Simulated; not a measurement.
# TiAl₂ at 900 K: what is left of the bands

TiAl₂ (space group Cmmm) as one snapshot of a short molecular-dynamics run at 900 K. Each dot is a state of the changed cell, its area the share of a small-cell state at that wave vector; grey lines are the bands of the unchanged cell, joined by number, so that crossings can look like narrow gaps. Calculated with the LDA functional (a plane-wave cutoff of 420 eV and 6 × 4 × 4 k-points). Zero is the Fermi level.

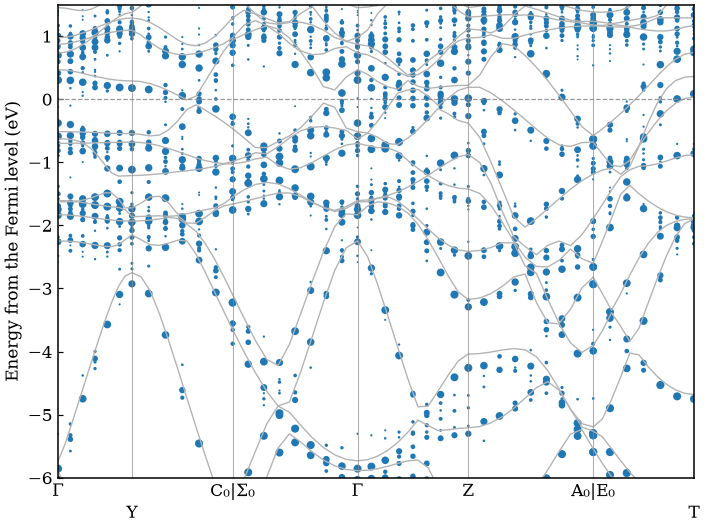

Of the filled weight down to −5.0 eV, 26 % lies in levels that hold at least 0.8 of a state, those at one energy counted together, and 37 % in fragments under 0.5. So the bands are blurred but not washed out by thermal motion. One set of positions of 24 atoms is shown; an average over many would turn the separate levels into smooth, broadened bands. At this cell the functional itself gives a pressure of −5 GPa. Spin–orbit coupling is left out.

Wall times of the underlying runs (LDA, TiAl2, cutoff 420 eV), all on 2 threads of Arm Neoverse V1, shared host:

| run | atoms | k-mesh | dense mesh | wall time |
| --- | --- | --- | --- | --- |
| SCF, states at listed k-points and DOS | 24 | 6×4×4 | – | 4.4 min |
| SCF, bands and DOS | 6 | 10×10×10 | 14×14×14 | 43 s |
